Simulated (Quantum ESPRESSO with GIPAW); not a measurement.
# Chemical-shift anisotropy of ¹³C in MgCO₃

Magnesite (MgCO₃), trigonal, space group R3̄c (No. 167). Shieldings were computed by the GIPAW method with PBEsol in Quantum ESPRESSO, after the atoms had been relaxed in the given cell. Shifts (zero: tetramethylsilane) follow from the shieldings by a line fitted to 5 measured values of other solids, which scatter about it by 0.4 ppm. The plot shows what the C site would give in a powder that doesn't spin, from the shielding tensor alone; couplings to other nuclei are left out, and 1.8 ppm of broadening is added.

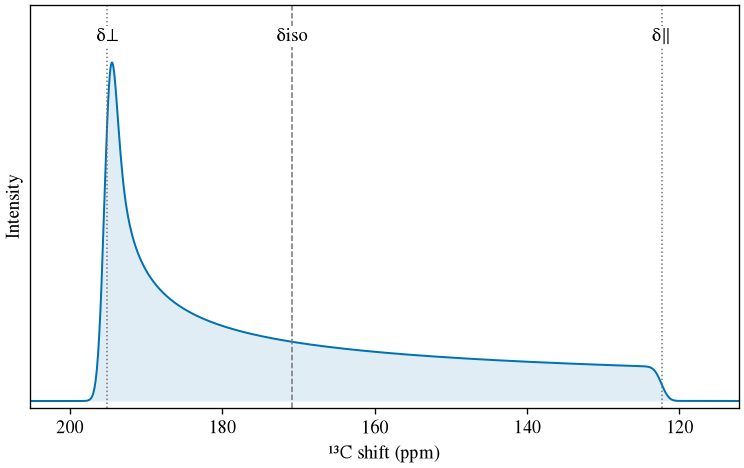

Each C atom has three O at 1.29 Å. Two of the three principal shifts coincide, so the pattern has one high edge at δ⊥ = 195.0 ppm, where the field lies across the unique axis, and runs out at δ∥ = 122.4 ppm, where it lies along it. Far more crystallites have the axis across the field than along it, which is why the edge at δ⊥ is the high one. The span is 72.6 ppm; the mean of the three, 170.8 ppm, is where the line stands under fast magic-angle spinning. The most shielded direction (δ₃₃) stands at right angles to the plane of the three O neighbours.

Measured cost of this study's runs, whether or not they are used above (PBEsol, MgCO3, 10 atoms, k-mesh 4×4×4, cutoff 65 Ry), all on 4 MPI ranks of Arm Neoverse V1, shared host:

| program | run | wall time |
| --- | --- | --- |
| Quantum ESPRESSO's pw.x | SCF | 1.8 min |
| Quantum ESPRESSO's gipaw.x | NMR shieldings | 13 min |

Each time is that of one step. Some steps read the files of earlier runs, which need not all be listed here.

[This study's Quantum ESPRESSO runs used a patched development version (8.0dev).]
